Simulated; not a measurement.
# Geometry relaxation of AlGaN2 (part 1 of 2)

AlGaN2 (4 atoms in the cell), computed with DFT PBEsol, scalar-relativistic, plane waves, PAW, no spin polarisation.

The structure derives from a Materials Project entry. It belongs to a series of runs on one base structure; here: relaxed at 5 GPa.

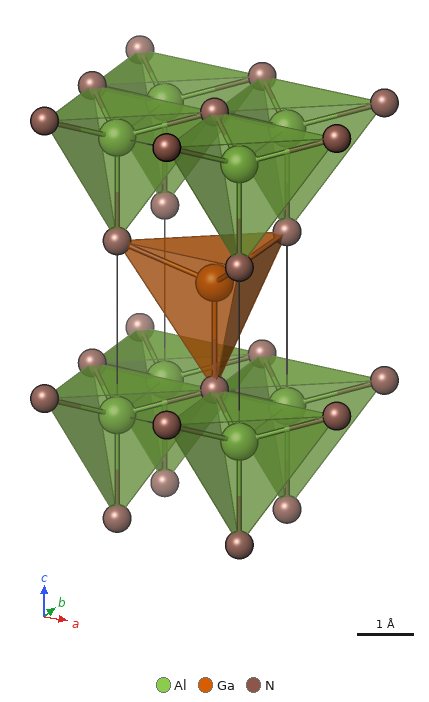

*The input geometry (polyhedral view of the cell of the calculation, seen slightly off an axis; polyhedra are completed across the faces of the cell).*

The input:
```yaml
crystal:
  lattice:
    - [3.1467158757, 0.0, 0.0]
    - [-1.5733579378, 2.7251358868, 0.0]
    - [0.0, 0.0, 5.0963522763]
  atoms:
    - { symbol: Al, position: [0.0, 0.0, 0.9995482952] }
    - { symbol: Ga, position: [0.6666666667, 0.3333333333, 0.4972231671] }
    - { symbol: "N", position: [0.6666666667, 0.3333333333, 0.1125367472] }
    - { symbol: "N", position: [0.0, 0.0, 0.6270918004] }
basis:
  ecutwfc: 420
kpoints:
  mp_grid: { grid: [12, 12, 6] }
hamiltonian:
  xc: pbesol
scf:
  occupations: { method: fixed }
output:
  forces: true
  stress: true
  eigenvalues: true
relax:
  adjacent_minimum: "off"
  f_tol: 0.001
  max_steps: 60
  cell: { stress_tol: 0.02, p_target: 5.0 }
```

Hardware: 1 thread of Intel Xeon (Granite Rapids), 32 GiB of memory available, shared host.

Run as:
```bash
dft run input.yaml --threads 1 --pin off --max-ram 3072MiB --backend cpu --events-out ev --progress --plain --runs-dir out
```

What the program printed:
```
Engine: dft, x86_64-unknown-linux-gnu
Pseudopotentials: kind: paw
Pseudopotential: Al, paw, valence charge 3, recommended cutoff 420 eV (normal), Al.paw
Pseudopotential: Ga, paw, valence charge 13, recommended cutoff 420 eV (normal), Ga.paw
Pseudopotential: N, paw, valence charge 5, recommended cutoff 420 eV (normal), N.paw
Functional definition: PBEsol
  exchange = pbesol_x
  correlation = pbesol_c
Crystal: 4 atoms, lattice volume = 43.702 Å³
Basis set: ecut = 420 eV, 845 PW (Γ), exchange–correlation on 48×48×72 points (8 copies of the dense FFT grid, shifted against one another)
Bands: 17, of which v1, the nominal top of the filled ones, is band 13 counted from 1 (12 counted from 0)
Symmetry: 6 space group operations
Space group: P3m1 (ITA 156), of the structure as read, at distance tolerance 3.5e-5 Å
k-points: 100 of 864 (time reversal used)
Non-local potential: Al, projectors of the file, l = 0: 2, l = 1: 2, l = 2: 1
Non-local potential: Ga, projectors of the file, l = 0: 2, l = 1: 2, l = 2: 3, l = 3: 1
Non-local potential: N, projectors of the file, l = 0: 2, l = 1: 2, l = 2: 1
PAW form: soft (Blöchl's): semilocal exchange-correlation on the pseudo side does not see the compensation charge
PAW frozen core: Al, regenerated for the run's functional, and the local potential with it (the file was generated under x = pbe(κ = 0.804, μ = 0.2195149727645171), c = pbe(β = 0.06672455060314922))
PAW frozen core: Ga, regenerated for the run's functional, and the local potential with it (the file was generated under x = pbe(κ = 0.804, μ = 0.2195149727645171), c = pbe(β = 0.06672455060314922))
PAW frozen core: N, regenerated for the run's functional, and the local potential with it (the file was generated under x = pbe(κ = 0.804, μ = 0.2195149727645171), c = pbe(β = 0.06672455060314922))
PAW one-centre angular grid: Al, 110 points (default); XC on 64 Gauss nodes
PAW one-centre angular grid: Ga, 590 points (default); XC on 64 Gauss nodes
PAW one-centre angular grid: N, 110 points (default); XC on 64 Gauss nodes
Initial density: superposition of atomic densities (neutral atoms: chi_scale 0, normalization atom), corrected by the library's trained network
Initial wavefunctions: pseudopotential atomic-orbital guess
Functional: x = pbesol(κ = 0.804, μ = 0.12345679012345678), c = pbesol(β = 0.046)
SCF iter   1: F=—  HF=-5028.793209 eV  |F-HF|=—  |Δ(HF+E_count)|=         —  Δρ=1.17e-2  dr2=6.31e-2  ethr=1.77e-3  ⟨swp⟩=4.5  Hψ=7343  notcnv=0  defer=154
preconditioner: auto → none  [insulator: Δε(μ)=2.750 eV  Ē_g=15.519 eV  n_scr=10 (ndim 8)  ℏωp=28.6 eV  f_vac=0.000  ε∞_Penn≈4.4]
SCF iter   2: F=—  HF=-5028.778100 eV  |F-HF|=—  |Δ(HF+E_count)|=   1.51e-2  Δρ=5.30e-3  dr2=1.08e-2  ethr=2.43e-4  ⟨swp⟩=2.1  Hψ=3306  notcnv=0  defer=199
SCF iter   3: F=—  HF=-5028.774932 eV  |F-HF|=—  |Δ(HF+E_count)|=   3.17e-3  Δρ=6.84e-4  dr2=1.66e-4  ethr=4.15e-5  ⟨swp⟩=2.0  Hψ=2597  notcnv=0  defer=200
SCF iter   4: F=—  HF=-5028.774921 eV  |F-HF|=—  |Δ(HF+E_count)|=   1.05e-5  Δρ=4.10e-4  dr2=5.02e-5  ethr=6.38e-7  ⟨swp⟩=2.1  Hψ=2821  notcnv=0  defer=199
SCF iter   5: F=—  HF=-5028.774841 eV  |F-HF|=—  |Δ(HF+E_count)|=   8.05e-5  Δρ=1.41e-4  dr2=6.19e-6  ethr=1.93e-7  ⟨swp⟩=2.0  Hψ=2279  notcnv=0  defer=5
SCF iter   6: F=—  HF=-5028.774840 eV  |F-HF|=—  |Δ(HF+E_count)|=   4.09e-7  Δρ=4.09e-5  dr2=3.63e-7  ethr=2.38e-8  ⟨swp⟩=2.5  Hψ=2632  notcnv=0  defer=5
SCF iter   7: F=-5028.774840 eV  HF=-5028.774840 eV  |F-HF|=7.70e-9  |Δ(HF+E_count)|=   1.76e-7  Δρ=9.23e-6  dr2=2.20e-8  ethr=3.85e-10  ⟨swp⟩=6.1  Hψ=9003  notcnv=0
SCF 1 converged in 7 iterations: F = -5028.774840 eV  dr2 = 2.20e-8
  greatest PAW one-centre occupation: 0.995 electrons in one spin orbital (limit 2), on the Ga atom at site 1 (counted from 0), in its partial waves of l = 2
relax step   1: F+E_penalty+E_count = -5028.77484035 eV  Δ(F+E_penalty+E_count) = +0.000e0 eV  max|allowed force component| = 6.269e-4 eV/Å  Δτ_max = 0.0000 Å  P = -0.001 GPa  Ω = 43.702 Å³  (7 SCF iters, dr2 threshold 1.00e-7 eV, accepted)
Crystal: 4 atoms, lattice volume = 43.091 Å³
Basis set: ecut = 420 eV, 833 PW (Γ), exchange–correlation on 48×48×72 points (8 copies of the dense FFT grid, shifted against one another)
Initial density: handed on by an earlier stage of this run
Initial wavefunctions: those handed on with the density
iter 1 solved again at ethr=1.61e-5 eV; its pass at ethr=3.10e-3 eV (dr2=4.19e-3 eV) is discarded
SCF iter   1: F=—  HF=-5028.772674 eV  |F-HF|=—  |Δ(HF+E_count)|=         —  Δρ=2.97e-3  dr2=4.26e-3  ethr=1.61e-5  ⟨swp⟩=1.0  Hψ=7617  notcnv=0  defer=195
preconditioner: auto → none  [insulator: Δε(μ)=2.940 eV  Ē_g=15.647 eV  n_scr=10 (ndim 8)  ℏωp=28.8 eV  f_vac=0.000  ε∞_Penn≈4.4]
SCF iter   2: F=—  HF=-5028.771634 eV  |F-HF|=—  |Δ(HF+E_count)|=   1.04e-3  Δρ=1.43e-3  dr2=6.76e-4  ethr=1.61e-5  ⟨swp⟩=2.0  Hψ=3014  notcnv=0  defer=200
SCF iter   3: F=—  HF=-5028.771441 eV  |F-HF|=—  |Δ(HF+E_count)|=   1.93e-4  Δρ=2.88e-4  dr2=2.42e-5  ethr=2.60e-6  ⟨swp⟩=2.0  Hψ=2496  notcnv=0  defer=198
SCF iter   4: F=—  HF=-5028.771366 eV  |F-HF|=—  |Δ(HF+E_count)|=   7.56e-5  Δρ=9.50e-5  dr2=4.87e-6  ethr=9.31e-8  ⟨swp⟩=2.0  Hψ=2960  notcnv=0
SCF iter   5: F=-5028.771363 eV  HF=-5028.771363 eV  |F-HF|=6.46e-10  |Δ(HF+E_count)|=   2.81e-6  Δρ=1.60e-5  dr2=6.10e-8  ethr=1.54e-9  ⟨swp⟩=5.0  Hψ=9337  notcnv=0
SCF 2 converged in 5 iterations: F = -5028.771363 eV  dr2 = 6.10e-8
relax step   2: F+E_penalty+E_count = -5028.77136270 eV  Δ(F+E_penalty+E_count) = +3.478e-3 eV  max|allowed force component| = 1.583e-2 eV/Å  Δτ_max = 0.0008 Å  P = +2.903 GPa  Ω = 43.091 Å³  energy of the carried Pulay correction = +2.014e-3 eV  (5 SCF iters, dr2 threshold 4.00e-7 eV, accepted)
Crystal: 4 atoms, lattice volume = 42.660 Å³
iter 1 solved again at ethr=8.32e-6 eV; its pass at ethr=3.10e-3 eV (dr2=2.16e-3 eV) is discarded
SCF iter   1: F=—  HF=-5028.762843 eV  |F-HF|=—  |Δ(HF+E_count)|=         —  Δρ=2.14e-3  dr2=2.20e-3  ethr=8.32e-6  ⟨swp⟩=1.3  Hψ=7612  notcnv=0  defer=197
preconditioner: auto → none  [insulator: Δε(μ)=3.006 eV  Ē_g=15.714 eV  n_scr=10 (ndim 8)  ℏωp=29.0 eV  f_vac=0.000  ε∞_Penn≈4.4]
SCF iter   2: F=—  HF=-5028.762301 eV  |F-HF|=—  |Δ(HF+E_count)|=   5.42e-4  Δρ=1.02e-3  dr2=3.47e-4  ethr=8.32e-6  ⟨swp⟩=2.0  Hψ=3007  notcnv=0  defer=200
SCF iter   3: F=—  HF=-5028.762122 eV  |F-HF|=—  |Δ(HF+E_count)|=   1.78e-4  Δρ=2.15e-4  dr2=1.31e-5  ethr=1.33e-6  ⟨swp⟩=2.0  Hψ=2455  notcnv=0  defer=183
SCF iter   4: F=—  HF=-5028.762123 eV  |F-HF|=—  |Δ(HF+E_count)|=   9.23e-7  Δρ=7.14e-5  dr2=2.75e-6  ethr=5.04e-8  ⟨swp⟩=2.0  Hψ=2968  notcnv=0  defer=181
SCF iter   5: F=-5028.762122 eV  HF=-5028.762122 eV  |F-HF|=2.73e-8  |Δ(HF+E_count)|=   1.57e-6  Δρ=1.38e-5  dr2=6.50e-8  ethr=1.54e-9  ⟨swp⟩=5.0  Hψ=9214  notcnv=0
SCF 3 converged in 5 iterations: F = -5028.762122 eV  dr2 = 6.50e-8
relax step   3: F+E_penalty+E_count = -5028.76212169 eV  Δ(F+E_penalty+E_count) = +9.241e-3 eV  max|allowed force component| = 4.670e-3 eV/Å  Δτ_max = 0.0007 Å  P = +5.072 GPa  Ω = 42.660 Å³  energy of the carried Pulay correction = +3.448e-3 eV  (5 SCF iters, dr2 threshold 4.00e-7 eV, accepted)
Crystal: 4 atoms, lattice volume = 42.674 Å³
iter 1 solved again at ethr=1.05e-8 eV; its pass at ethr=3.10e-3 eV (dr2=2.73e-6 eV) is discarded
SCF iter   1: F=—  HF=-5028.762597 eV  |F-HF|=—  |Δ(HF+E_count)|=         —  Δρ=7.79e-5  dr2=2.76e-6  ethr=1.05e-8  ⟨swp⟩=1.0  Hψ=7399  notcnv=0
preconditioner: auto → none  [insulator: Δε(μ)=2.989 eV  Ē_g=15.705 eV  n_scr=10 (ndim 8)  ℏωp=29.0 eV  f_vac=0.000  ε∞_Penn≈4.4]
SCF iter   2: F=—  HF=-5028.762518 eV  |F-HF|=—  |Δ(HF+E_count)|=   7.96e-5  Δρ=3.51e-5  dr2=4.24e-7  ethr=1.05e-8  ⟨swp⟩=2.0  Hψ=2817  notcnv=0
SCF iter   3: F=-5028.762517 eV  HF=-5028.762517 eV  |F-HF|=8.74e-9  |Δ(HF+E_count)|=   1.25e-7  Δρ=6.86e-6  dr2=1.53e-8  ethr=6.26e-11  ⟨swp⟩=4.1  Hψ=8964  notcnv=0
SCF 4 converged in 3 iterations: F = -5028.762517 eV  dr2 = 1.53e-8
relax step   4: F+E_penalty+E_count = -5028.76251739 eV  Δ(F+E_penalty+E_count) = -3.957e-4 eV  max|allowed force component| = 9.912e-4 eV/Å  Δτ_max = 0.0001 Å  P = +4.999 GPa  Ω = 42.674 Å³  energy of the carried Pulay correction = +3.401e-3 eV  (3 SCF iters, dr2 threshold 1.63e-8 eV, accepted)
Initial wavefunctions: pseudopotential atomic-orbital guess (no wavefunctions were taken with the density)
iter 1 solved again at ethr=2.81e-8 eV; its pass at ethr=3.10e-3 eV (dr2=7.29e-6 eV) is discarded
SCF iter   1: F=—  HF=-5028.759606 eV  |F-HF|=—  |Δ(HF+E_count)|=         —  Δρ=1.31e-4  dr2=1.12e-6  ethr=2.81e-8  ⟨swp⟩=3.0  Hψ=12114  notcnv=0  defer=200
SCF iter   2: F=—  HF=-5028.759527 eV  |F-HF|=—  |Δ(HF+E_count)|=   7.91e-5  Δρ=6.56e-5  dr2=3.99e-7  ethr=4.30e-9  ⟨swp⟩=2.0  Hψ=3000  notcnv=0  defer=12
SCF iter   3: F=—  HF=-5028.759528 eV  |F-HF|=—  |Δ(HF+E_count)|=   4.27e-7  Δρ=2.61e-5  dr2=1.08e-7  ethr=1.54e-9  ⟨swp⟩=2.4  Hψ=2767  notcnv=0  defer=12
SCF iter   4: F=—  HF=-5028.759528 eV  |F-HF|=—  |Δ(HF+E_count)|=   3.34e-8  Δρ=3.10e-6  dr2=2.87e-9  ethr=4.16e-10  ⟨swp⟩=2.0  Hψ=2898  notcnv=0  defer=12
SCF iter   5: F=—  HF=-5028.759528 eV  |F-HF|=—  |Δ(HF+E_count)|=  4.91e-11  Δρ=1.52e-6  dr2=5.13e-10  ethr=1.11e-11  ⟨swp⟩=2.0  Hψ=2321  notcnv=0  defer=12
SCF iter   6: F=—  HF=-5028.759528 eV  |F-HF|=—  |Δ(HF+E_count)|=  7.00e-11  Δρ=5.30e-7  dr2=1.03e-10  ethr=1.97e-12  ⟨swp⟩=2.0  Hψ=2322  notcnv=0  defer=12
SCF iter   7: F=-5028.759528 eV  HF=-5028.759528 eV  |F-HF|=1.82e-12  |Δ(HF+E_count)|=  9.09e-13  Δρ=1.16e-7  dr2=3.08e-12  ethr=1.00e-12  ⟨swp⟩=6.2  Hψ=10481  notcnv=0
SCF 5 converged in 7 iterations: F = -5028.759528 eV  dr2 = 3.08e-12
relax step   5: F+E_penalty+E_count = -5028.75952786 eV  Δ(F+E_penalty+E_count) = +2.990e-3 eV  max|allowed force component| = 1.190e-3 eV/Å  Δτ_max = 0.0000 Å  P = +4.883 GPa  Ω = 42.674 Å³  stress off target by 1.22e-1 GPa  SCF on the basis re-selected at this cell (its energy is not comparable with the rows above)  (7 SCF iters)
basis re-selected at this cell: Δ(F+E_penalty+E_count) = +2.990e-3 eV, ΔP = -0.116 GPa vs the last step (what re-selecting the basis moved, of the pressure what is left beyond the Pulay correction that the steps carried, after the strain that the cell walked since its last selection, with what the two solves' SCF thresholds leave and, on support functions, any second-order correction that the steps lacked; it is no measure of the basis error at this ecutwfc). This SCF's stress stands 1.22e-1 GPa from its target on what of the cell is left free (relax.cell.stress_tol is 2.00e-2 GPa) and its largest allowed force component is 1.19e-3 eV/Å (relax.f_tol is 1.00e-3 eV/Å): not within both, so this SCF does not close the relaxation
Crystal: 4 atoms, lattice volume = 42.652 Å³
iter 1 solved again at ethr=2.36e-8 eV; its pass at ethr=3.10e-3 eV (dr2=6.13e-6 eV) is discarded
SCF iter   1: F=—  HF=-5028.758992 eV  |F-HF|=—  |Δ(HF+E_count)|=         —  Δρ=1.14e-4  dr2=6.23e-6  ethr=2.36e-8  ⟨swp⟩=1.0  Hψ=7397  notcnv=0
preconditioner: auto → none  [insulator: Δε(μ)=2.993 eV  Ē_g=15.709 eV  n_scr=10 (ndim 8)  ℏωp=29.0 eV  f_vac=0.000  ε∞_Penn≈4.4]
SCF iter   2: F=—  HF=-5028.758912 eV  |F-HF|=—  |Δ(HF+E_count)|=   8.00e-5  Δρ=5.50e-5  dr2=9.95e-7  ethr=2.36e-8  ⟨swp⟩=2.0  Hψ=2844  notcnv=0
SCF iter   3: F=-5028.758912 eV  HF=-5028.758912 eV  |F-HF|=6.04e-9  |Δ(HF+E_count)|=   2.86e-7  Δρ=1.12e-5  dr2=3.57e-8  ethr=1.43e-10  ⟨swp⟩=4.3  Hψ=8782  notcnv=0
SCF 6 converged in 3 iterations: F = -5028.758912 eV  dr2 = 3.57e-8
relax step   6: F+E_penalty+E_count = -5028.75891195 eV  Δ(F+E_penalty+E_count) = +6.159e-4 eV  max|allowed force component| = 1.164e-3 eV/Å  Δτ_max = 0.0000 Å  P = +4.997 GPa  Ω = 42.652 Å³  energy of the carried Pulay correction = +7.448e-5 eV  (3 SCF iters, dr2 threshold 3.71e-8 eV, accepted)
Crystal: 4 atoms, lattice volume = 42.651 Å³
iter 1 solved again at ethr=2.66e-10 eV; its pass at ethr=3.10e-3 eV (dr2=6.91e-8 eV) is discarded
SCF iter   1: F=—  HF=-5028.758975 eV  |F-HF|=—  |Δ(HF+E_count)|=         —  Δρ=1.74e-5  dr2=7.81e-8  ethr=2.66e-10  ⟨swp⟩=2.0  Hψ=8667  notcnv=0
SCF iter   2: F=—  HF=-5028.758896 eV  |F-HF|=—  |Δ(HF+E_count)|=   7.85e-5  Δρ=9.82e-6  dr2=2.14e-8  ethr=2.66e-10  ⟨swp⟩=2.0  Hψ=3000  notcnv=0
SCF iter   3: F=—  HF=-5028.758896 eV  |F-HF|=—  |Δ(HF+E_count)|=  4.90e-10  Δρ=5.24e-6  dr2=1.38e-8  ethr=8.23e-11  ⟨swp⟩=2.1  Hψ=3000  notcnv=0
SCF iter   4: F=—  HF=-5028.758896 eV  |F-HF|=—  |Δ(HF+E_count)|=   2.97e-9  Δρ=1.37e-6  dr2=1.00e-9  ethr=5.33e-11  ⟨swp⟩=2.0  Hψ=2295  notcnv=0
SCF iter   5: F=—  HF=-5028.758896 eV  |F-HF|=—  |Δ(HF+E_count)|=  2.04e-10  Δρ=5.17e-7  dr2=9.65e-11  ethr=3.86e-12  ⟨swp⟩=2.0  Hψ=2395  notcnv=0
SCF iter   6: F=-5028.758896 eV  HF=-5028.758896 eV  |F-HF|=2.73e-12  |Δ(HF+E_count)|=  1.46e-11  Δρ=1.42e-7  dr2=4.33e-12  ethr=1.00e-12  ⟨swp⟩=5.0  Hψ=6954  notcnv=0
SCF 7 converged in 6 iterations: F = -5028.758896 eV  dr2 = 4.33e-12
```

Timing: the PBEsol cell relaxation behind this (4 atoms in its input) took 30 s (wall time) on one thread of Intel Xeon 6975P-C (Granite Rapids). The machine was shared, so the time is rough. The program was a development build.
